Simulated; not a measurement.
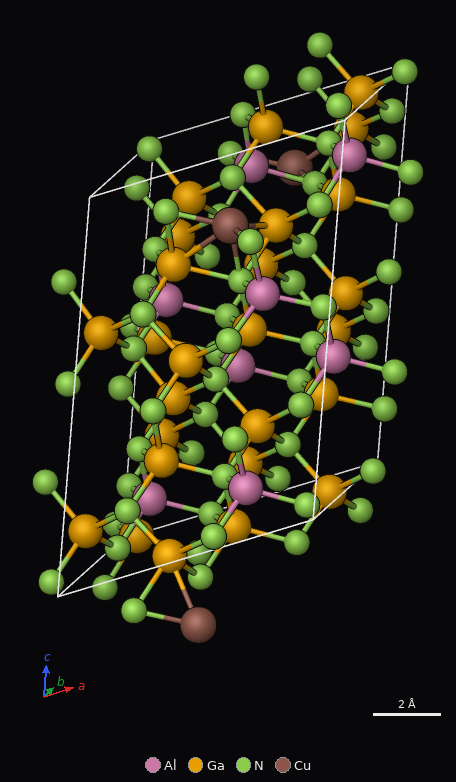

*The structure as given in the input (ball-and-stick view of the cell of the calculation, seen slightly off an axis; bonded neighbours outside the cell are drawn too). An atom can appear more than once, as a periodic image.*

Single-point calculation, with input and output: Al8Ga24CuN32 (part 1 of 2)

- system: Al8Ga24CuN32 (defect cell, 65 atoms in the cell)
- method: DFT PBE, scalar-relativistic, plane waves, PAW, spin-polarised

The structure derives from a Materials Project entry.

### Input
```yaml
crystal:
  lattice:
    - [5.141872, -3.167078, 5.483653]
    - [5.149307, -3.167078, -5.483653]
    - [10.29118, 6.334155, -1.0e-06]
  atoms:
    - { symbol: Al, position: [0.2077719027, 0.5409832218, 0.1267573172] }
    - { symbol: Al, position: [0.7098540093, 0.0421293407, 0.1287561787] }
    - { symbol: Al, position: [0.9591983994, 0.2930797468, 0.373802192] }
    - { symbol: Al, position: [0.4593473154, 0.7928722928, 0.3749758902] }
    - { symbol: Al, position: [0.7155959437, 0.0401874954, 0.6144071287] }
    - { symbol: Al, position: [0.2092254677, 0.5436144035, 0.6239106972] }
    - { symbol: Al, position: [0.452868077, 0.7763337397, 0.8787299045] }
    - { symbol: Al, position: [0.9600749965, 0.2931860902, 0.8776593427] }
    - { symbol: Ga, position: [0.1671930088, 0.8313538046, 0.2511397899] }
    - { symbol: Ga, position: [0.6674499738, 0.3325989439, 0.2503196183] }
    - { symbol: Ga, position: [0.918840422, 0.5832139995, 0.4979934517] }
    - { symbol: Ga, position: [0.4182902276, 0.0839755759, 0.4981090759] }
    - { symbol: Ga, position: [0.6744825414, 0.343059999, 0.7496735795] }
    - { symbol: Ga, position: [0.1670649757, 0.8318601362, 0.7499916613] }
    - { symbol: Ga, position: [0.4155353729, 0.0843816619, 1.0096165806] }
    - { symbol: Ga, position: [0.9170738159, 0.5814382149, 1.0013852203] }
    - { symbol: Ga, position: [0.5402042968, 0.7090623888, 0.1269171728] }
    - { symbol: Ga, position: [0.0396614337, 0.2107210868, 0.1260537371] }
    - { symbol: Ga, position: [0.2897916219, 0.4605081208, 0.3744686224] }
    - { symbol: Ga, position: [0.7921602084, 0.9587820702, 0.3733654049] }
    - { symbol: Ga, position: [0.0388283764, 0.2108885892, 0.6225035805] }
    - { symbol: Ga, position: [0.5401844906, 0.7095263542, 0.6239573916] }
    - { symbol: Ga, position: [0.7977347226, 0.9602306636, 0.8793447631] }
    - { symbol: Ga, position: [0.2898559831, 0.4578050262, 0.8759983526] }
    - { symbol: Ga, position: [0.3328542666, 0.1684214716, 0.2520077659] }
    - { symbol: Ga, position: [0.8329788414, 0.6670308922, 0.2500305493] }
    - { symbol: Ga, position: [0.0854383074, 0.9167179886, 0.499181249] }
    - { symbol: Ga, position: [0.5832516717, 0.4223680527, 0.4953377068] }
    - { symbol: Ga, position: [0.837550925, 0.6645380401, 0.7497813383] }
    - { symbol: Ga, position: [0.3172237005, 0.1730665859, 0.7451455691] }
    - { symbol: Ga, position: [0.5843566348, 0.4177284653, 1.0030280846] }
    - { symbol: Ga, position: [0.0779939139, 0.9151449146, 1.0042490561] }
    - { symbol: "N", position: [0.0749996329, 0.7333376867, 0.1567677614] }
    - { symbol: "N", position: [0.5751821161, 0.233847293, 0.1565541029] }
    - { symbol: "N", position: [0.8263659489, 0.4850517344, 0.4040530072] }
    - { symbol: "N", position: [0.326357339, 0.9846156492, 0.4046907726] }
    - { symbol: "N", position: [0.5759587062, 0.2381403716, 0.6461130185], spin: 0.02 }
    - { symbol: "N", position: [0.0769416676, 0.7350770073, 0.654231469] }
    - { symbol: "N", position: [0.3158503322, 0.9775923698, 0.9073452887], spin: 0.02 }
    - { symbol: "N", position: [0.8260045572, 0.4844745239, 0.9060615999] }
    - { symbol: "N", position: [0.441056713, 0.6147390363, 0.033008435], spin: 0.01 }
    - { symbol: "N", position: [0.94169706, 0.1173990515, 0.0310487075] }
    - { symbol: "N", position: [0.1914933835, 0.3671657966, 0.2797919822] }
    - { symbol: "N", position: [0.6927848506, 0.8654680232, 0.2805615629] }
    - { symbol: "N", position: [0.9449643234, 0.1172894444, 0.5262610135] }
    - { symbol: "N", position: [0.441767184, 0.6180357712, 0.5286257195] }
    - { symbol: "N", position: [0.692967741, 0.8595137753, 0.7760176385], spin: 0.02 }
    - { symbol: "N", position: [0.1906136366, 0.3710875806, 0.7793113066], spin: 0.01 }
    - { symbol: "N", position: [0.2345695534, 0.0725012363, 0.1592772291] }
    - { symbol: "N", position: [0.7379707776, 0.5717140614, 0.1557924895] }
    - { symbol: "N", position: [0.9885562803, 0.822696572, 0.4054691374] }
    - { symbol: "N", position: [0.4870265435, 0.3235844528, 0.4038706837] }
    - { symbol: "N", position: [0.7405325586, 0.576548193, 0.6526459453] }
    - { symbol: "N", position: [0.2350371649, 0.0708677851, 0.6519823764] }
    - { symbol: "N", position: [0.4883554054, 0.326895756, 0.9076087773], spin: 0.02 }
    - { symbol: "N", position: [0.989516587, 0.8200072797, 0.9062225066] }
    - { symbol: "N", position: [0.3663490115, 0.7001302381, 0.2842767782] }
    - { symbol: "N", position: [0.866053266, 0.1998124048, 0.2837159002] }
    - { symbol: "N", position: [0.1170668807, 0.4504393139, 0.5327818691] }
    - { symbol: "N", position: [0.6158713968, 0.9482965834, 0.5300689938] }
    - { symbol: "N", position: [0.8753523709, 0.2033131671, 0.7826628634], spin: 0.02 }
    - { symbol: "N", position: [0.3649779503, 0.6969645257, 0.7818016359] }
    - { symbol: "N", position: [0.6185325877, 0.9477257447, 0.0392860204], spin: 0.02 }
    - { symbol: "N", position: [0.1167368375, 0.4501201368, 0.0338992722] }
    - { symbol: Cu, position: [0.5577887971, 0.0658242781, 0.8120391593], spin: 0.02 }
magnetization:
  spin_polarized: true
basis:
  ecutwfc: 420
  fft_grid_basis: typed
kpoints:
  mp_grid: { grid: [2, 2, 1] }
hamiltonian:
  xc: pbe
  pseudopotentials: { kind: paw }
scf:
  occupations: { method: gaussian, width: 0.05 }
  n_extra_bands: 23
output:
  forces: true
  stress: false
  eigenvalues: true
  bader: false
  write_density: false
  volumetric_format: npy
  populations: true
  band_densities:
    - { e_range: [-0.25, 0.25] }
    - { e_range: [-1.2, 0.0] }
    - { e_range: [0.0, 1.2] }
  dos:
    e_range: [-30, 8]
    de: 0.02
    method: { smearing: { sigma: 0.03, scheme: gaussian } }
    projected: { site_lists: { Al: [Al], Cu: [Cu], Ga: [Ga], "N": ["N"] } }
checkpoint:
  read: start.run
  write: ck
  compress: false
  write_wavefunctions: false
  write_every: 100000
```

Run on 8 threads of Arm Neoverse N1, 98 GiB of memory available, shared host.

Launched with:
```bash
dft run input.yaml --threads 8 --pin off --max-ram 16384MiB --backend cpu --events-out ev --progress --plain --runs-dir out
```

### Log
```
Warning: the band count 281 (scf.n_extra_bands) hosts the net moment |M| = 0.1600 μB (N_el = 515) but caps the reachable moment at 2·n_bands − N_el = 47.0000 μB, below the 323 bands that the automatic rule leaves for it — a moment growing past the seed, or the majority channel's smearing tail, pins there with fewer empty majority states than that count leaves; raise or omit scf.n_extra_bands unless the cap is intended
Warning: checkpoint.read: spin seed differs: saved 7fc74c5aa150…, current f02f6e50dab3…; the loaded state replaces the seed-built initial guess (but the starting_ns of a DFT+U solve that opens without the state's occupation matrices), so the run may converge into the producing seed's basin, or, where the symmetry group that follows from this deck's starting moments and starting_ns does not hold the saved magnetisation, lose that magnetisation at its first build. Where atoms have moved since the state was saved, this difference can also decide whether moments are moved with them. A self-consistent run of this deck without the state starts from its starting moments and, under a DFT+U term, its starting_ns
scf.n_extra_bands = 23 over 258 filled bands (N_el = 515.0): the run solves 281 bands
Engine: dft, aarch64-unknown-linux-gnu
Pseudopotentials: kind: paw
Pseudopotential: Al, paw, valence charge 3, recommended cutoff 420 eV (normal), Al.paw
Pseudopotential: Ga, paw, valence charge 13, recommended cutoff 420 eV (normal), Ga.paw
Pseudopotential: N, paw, valence charge 5, recommended cutoff 420 eV (normal), N.paw
Pseudopotential: Cu, paw, valence charge 19, recommended cutoff 420 eV (normal), Cu.paw
Functional definition: PBE
  parameter kappa = 0.804
  parameter beta = 0.06672455060314922
  exchange = pbe_x(kappa = kappa, mu = beta*pi^2/3)
  correlation = pbe_c(beta = beta)
Crystal: 65 atoms, lattice volume = 714.914 Å³
Basis set: ecut = 420 eV, 14013 PW (Γ), exchange–correlation on 120×120×162 points (8 copies of the dense FFT grid, shifted against one another)
Bands: 281, of which v1, the nominal top of the filled ones, is band 258 counted from 1 (257 counted from 0)
Symmetry: 1 space group operations
Space group: P1 (ITA 1), of the structure as read, at distance tolerance 8.9e-5 Å
Magnetic group: BNS 1.1 (UNI 1), of the structure as read, at distance tolerance 8.9e-5 Å
k-points: 4
Non-local potential: Al, projectors of the file, l = 0: 2, l = 1: 2, l = 2: 1
Non-local potential: Ga, projectors of the file, l = 0: 2, l = 1: 2, l = 2: 3, l = 3: 1
Non-local potential: N, projectors of the file, l = 0: 2, l = 1: 2, l = 2: 1
Non-local potential: Cu, projectors of the file, l = 0: 3, l = 1: 2, l = 2: 3, l = 3: 1
PAW form: soft (Blöchl's): semilocal exchange-correlation on the pseudo side does not see the compensation charge
PAW one-centre angular grid: Al, 110 points (default); XC on 64 Gauss nodes
PAW one-centre angular grid: Ga, 590 points (default); XC on 64 Gauss nodes
PAW one-centre angular grid: N, 110 points (default); XC on 64 Gauss nodes
PAW one-centre angular grid: Cu, 590 points (default); XC on 64 Gauss nodes
Initial density: read from a saved state, or passed on in memory by an earlier SCF of this step, an earlier step, the calling program or the single point that the run made first
Stability of the state it starts from, as read at its close in the collinear treatment: not read negative (Ritz values of 1 − χ₀K, real part plus size of imaginary part, from 0.40 to 0.79, by its mixing steps under no symmetry); its run was given moments
Starting moments: Σ|m| = 0.16 μB on 9 of 65 sites; this step starts from the density that it was given
Initial wavefunctions: pseudopotential atomic-orbital guess
Functional: x = pbe(κ = 0.804, μ = 0.2195149727645171), c = pbe(β = 0.06672455060314922)
iter 1 solved again at ethr=8.23e-8 eV; its pass at ethr=3.10e-3 eV (dr2=4.24e-4 eV) is discarded
SCF iter   1: F=—  HF=-114042.440250 eV  |F-HF|=—  |Δ(HF+E_count)|=         —  Δρ=3.23e-7 (↑3.23e-7 ↓2.85e-7)  dr2=1.54e-9  dr2_m=3.19e-10  M=0.422 μB ∫|m|=0.462 μB  β_m=0.30  ethr=8.23e-8  ⟨swp⟩=3.0  Hψ=15562  notcnv=0
eigensolver tolerance schedule: the retry pair's looser diagonalisation over-reported the residual by 274633.36 of it (diagonalisation noise at an unbounded share of the residual, at the tolerance the schedule requests for it); recorded, not acted on — ethr = c·dr2/N_el stays at c = 1.0e-1
preconditioner: auto → Resta (q_TF=auto, 2.583 Å⁻¹)  ε∞=5.7  [insulator: Δε(μ)=0.080 eV  Ē_g=14.422 eV  σ=0.050 eV  W_gap=0.74  n_scr=206 (ndim 8)  ℏωp=31.3 eV  f_vac=0.001  D(μ)=5.12/eV (n_scr^D=12)  ε∞_Penn≈5.7]
spin=Collinear: Resta preconditioning applied to the charge; magnetization (m = ρ↑ − ρ↓) channel mixes plain (no charge-response kernel on spin).
SCF iter   2: F=—  HF=-114042.440278 eV  |F-HF|=—  |Δ(HF+E_count)|=   2.83e-5  Δρ=2.52e-7 (↑2.52e-7 ↓2.12e-7)  dr2=4.87e-10  dr2_m=2.78e-10  M=0.422 μB ∫|m|=0.462 μB  β_m=0.44  ethr=1.00e-12  ⟨swp⟩=7.5  Hψ=8803  notcnv=0
SCF iter   3: F=-114042.440278 eV  HF=-114042.440278 eV  |F-HF|=2.62e-10  |Δ(HF+E_count)|=  2.91e-10  Δρ=1.89e-7 (↑1.89e-7 ↓1.61e-7)  dr2=1.24e-10  dr2_m=1.80e-10  M=0.422 μB ∫|m|=0.462 μB  ethr=1.00e-12  ⟨swp⟩=1.0  Hψ=4530  notcnv=0
SCF 1 converged in 3 iterations: F = -114042.440278 eV  dr2 = 1.24e-10
  greatest PAW one-centre occupation: 1.000 electrons in one spin orbital (limit 2), on the Cu atom at site 64 (counted from 0), in its partial waves of l = 0
NSCF: frozen V_eff on 4 k-points
SCF converged after 3 iterations
Magnetization: 0.4221 μB (257.7111 up, 257.2889 down)
Absolute magnetization: 0.4658 μB (∫|ρ↑−ρ↓|, with the PAW one-centre terms)
Spin contamination: 0.0006 ħ² per cell (⟨S²⟩ above its minimum at these occupations)
Per-site moments (μB) at R_I (Å): [(-3.89539953294137e-5, 0.7781845264066083), (0.0009869176333558536, 0.7741093815714771), (6.644518315513698e-5, 0.7775236847570164), (6.197360524230057e-5, 0.7763626938898239), (0.00024752191094673347, 0.7655193569906291), (4.2021477416115647e-7, 0.7753872687452105), (1.0161206901043386e-5, 0.7675047827024647), (0.0008052530745919304, 0.7742163872948243), (2.3510644835189118e-5, 0.7963249534049381), (0.0005290807145758477, 0.7960133883202781), (0.00013876243685366014, 0.7962188468579736), (0.0003215546844770253, 0.7972055294968776), (0.003598723161784758, 0.7807117860840579), (0.00010351799131425367, 0.7981782633369507), (0.0028958770391873372, 0.7815995603097691), (0.00010262605197699553, 0.7965269446518498), (0.0006507351546084141, 0.7973372986839743), (0.00012260413608971402, 0.7975115671558723), (0.0003233971094037351, 0.7968723288565559), (0.00043442674365069557, 0.7970112816917004), (0.0003673466296353726, 0.7981060377885055), (0.00016054225565999327, 0.7990650614875335), (0.0031197492150093213, 0.7834199916926383), (0.0008543142618246585, 0.7950186864838186), (5.036319515925889e-5, 0.7998110513456919), (0.0001032302801240909, 0.8015399119503308), (6.631032795292824e-5, 0.8004188945039517), (0.002010158917442645, 0.7934343167975612), (0.0017505203468411949, 0.7986294409941482), (0.0007189275976386485, 0.7881920798986961), (0.0019514749827766933, 0.8009100777826498), (0.001461250586760466, 0.7906313568174121), (0.0028391062528089705, 0.7781845264066083), (0.0015571319613036545, 0.7762008100896135), (0.002790518309449554, 0.7775236847570164), (0.001050914629024177, 0.7763626938898239), (0.019806059452384485, 0.7934343167975612), (0.0026735856046215807, 0.7753872687452105), (0.020124434287332696, 0.7906313568174121), (0.003590142947708517, 0.77489246595809), (0.005259301644862374, 0.7703292080283373), (0.0016131515331960266, 0.782364194149343), (0.0014754486888927934, 0.7795045419854051), (0.001876237266568783, 0.7789467184238109), (0.0013531398234935264, 0.7698177064288937), (0.0021255960639682, 0.781872579227848), (0.01808213518226882, 0.7986614211370726), (0.005543427001555649, 0.7815675210335693), (0.0008442200310136221, 0.7815995603097691), (0.002839060237954808, 0.7965269446518498), (0.0016898329387903207, 0.7962188468579736), (0.0037699383912598154, 0.7960133883202781), (0.0041493502110294895, 0.7807117860840579), (0.0035558748214665993, 0.7881920798986961), (0.022781773942554904, 0.7950186864838186), (0.00438955469589521, 0.7834199916926383), (0.0025464296619757128, 0.7792925865311602), (0.001552213666464645, 0.7781401706797199), (0.0027550254719842047, 0.780248400582384), (0.001566102430530781, 0.7655193569906291), (0.024567167888972112, 0.7742163872948243), (0.004216437760322546, 0.7675047827024647), (0.02160415893808196, 0.7741093815714771), (0.003324109415221662, 0.7802975025556097), (0.015256628235101674, 0.8193792062819415)]
Free energy (F): -114042.440278 eV
Harris-Foulkes:  -114042.440278 eV  (|F-HF|=2.62e-10)
Internal energy: -114042.433874 eV  (E = F + TS)
E sigma→0 (E₀):  -114042.437076 eV
Entropy (-TS):   -0.006404 eV (-0.099 meV/atom)
Fermi energy:    12.990900 eV
--- Per-component energies (eV) ---
  E_band       = -420.825073
  E_kinetic    = 7530.984895
  E_local      = -58833.778992  (includes V_loc(G=0)·N_el)
  E_nonlocal   = 12231.846526
  E_hartree    = 27001.704782
  E_xc         = -4004.739136
  E_vxc        = -4211.143262  (∫ρ·V_xc dr)
  E_paw        = -57317.054141  (= ΣΔE_a)
  E_vpaw       = -11142.144978  (= ΣTr[D̂ρ^β])
  E_aug_tail   = 0.001217  (compensation charges beyond the density's cutoff)
  E_ewald      = -40651.399027
  E_smearing   = -0.006404  (= −TS)
  E_closure    = -0.000000  (closes the sum)
  Σ components = -114042.440278   (vs F -114042.440278, Δ=0.00e0)
```

Timing: the run behind this (65 atoms in its input, 3 SCF iterations) took 3.2 min on 8 threads of Arm Neoverse N1. The machine was shared, and the program was a development build.
